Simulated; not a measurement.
# Phonons of TiRu under compression and expansion

TiRu (space group Pm3̄m, No. 221), with a = 3.046 Å. Phonons computed with PBEsol in the unnamed code at this volume V and at 0.97 and 1.03 V.

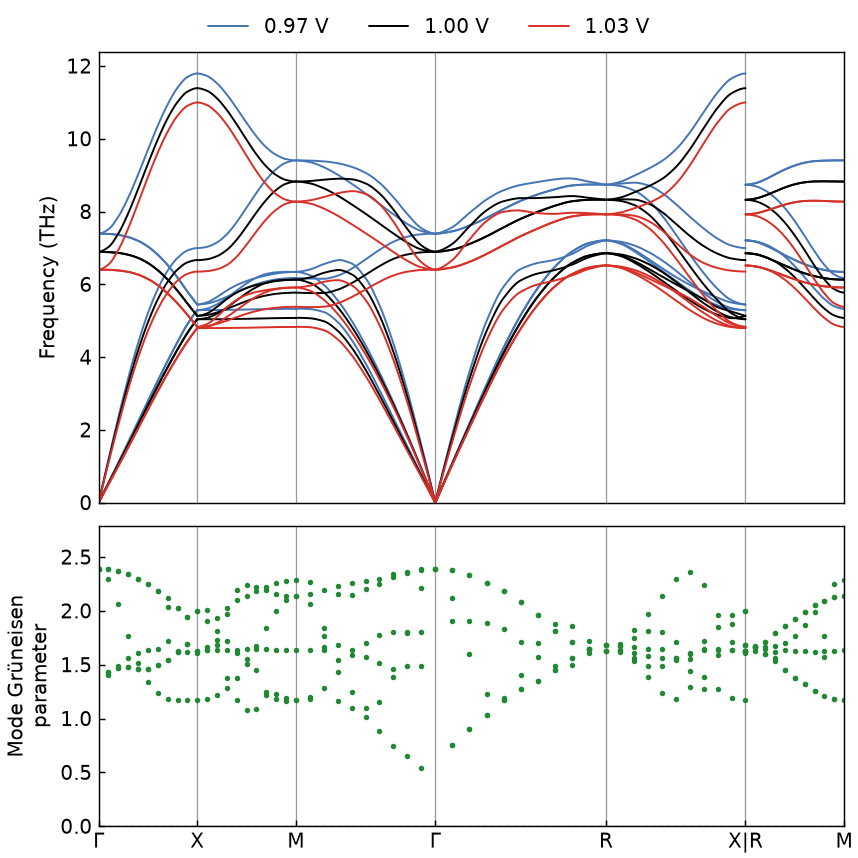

From 97 to 103 % of the volume the highest frequency goes from 11.79 THz to 11.00 THz. Every branch softens as the crystal expands. The lower panel gives the mode Grüneisen parameters, −d ln ω / d ln V, one dot for each branch and wavevector. Their median on this path is 1.65.

Measured cost of this study's runs, whether or not they are used above (unnamed code, PBEsol, TiRu, 2 atoms, cutoff 420 eV), all on 4 threads of AMD EPYC 9R45 (Zen 5), shared host:

| run | k-mesh | q-mesh | runs | wall time |
| --- | --- | --- | --- | --- |
| SCF | 6×6×6 | – | 1 | 0.26 s |
| cell relaxation | 14×14×14 | – | 1 | 2.4 s |
| cell relaxation | 16×16×16 | – | 1 | 1.8 s |
| DFPT phonons | 16×16×16 | – | 1 | 7.5 s |
| DFPT phonons | 16×16×16 | 4×4×4 | 3 | 3.3 to 3.4 min each |
| SCF | 16×16×16 | – | 2 | 0.66 to 0.89 s each |
